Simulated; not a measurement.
# TlF₃ seen along its three axes

TlF₃ (space group Pnma, No. 62); a = 5.896 Å, b = 6.893 Å and c = 4.675 Å. The picture shows the structure after relaxing cell and atoms with LDA.

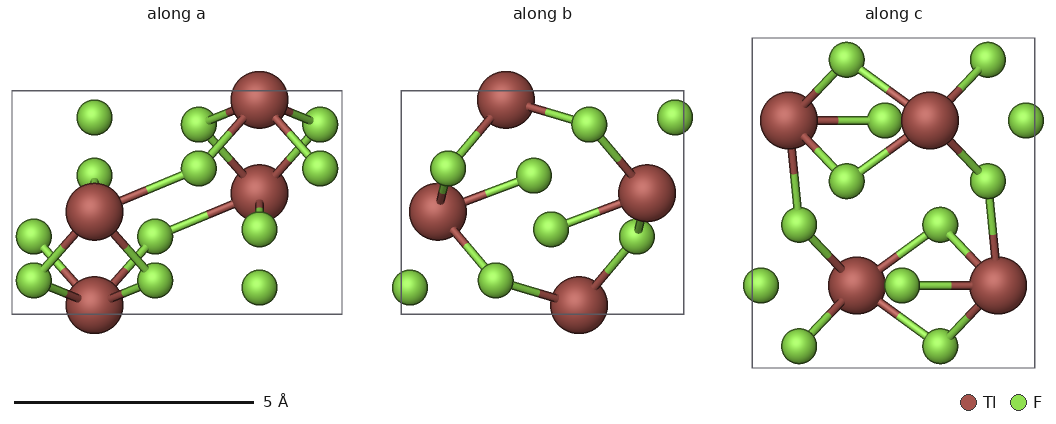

All three outlines are rectangles: b and c (6.89 by 4.68 Å) down a, a and c (5.90 by 4.68 Å) down b and a and b (5.90 by 6.89 Å) down c.

The structure is taken as given: this run doesn't tell whether it is the form that the compound takes at room conditions.

The run (cell relaxation, LDA, TlF3, 16 atoms, k-mesh 5×4×6, cutoff 420 eV) took 4.2 min on 1 thread of Arm Neoverse V2, shared host.
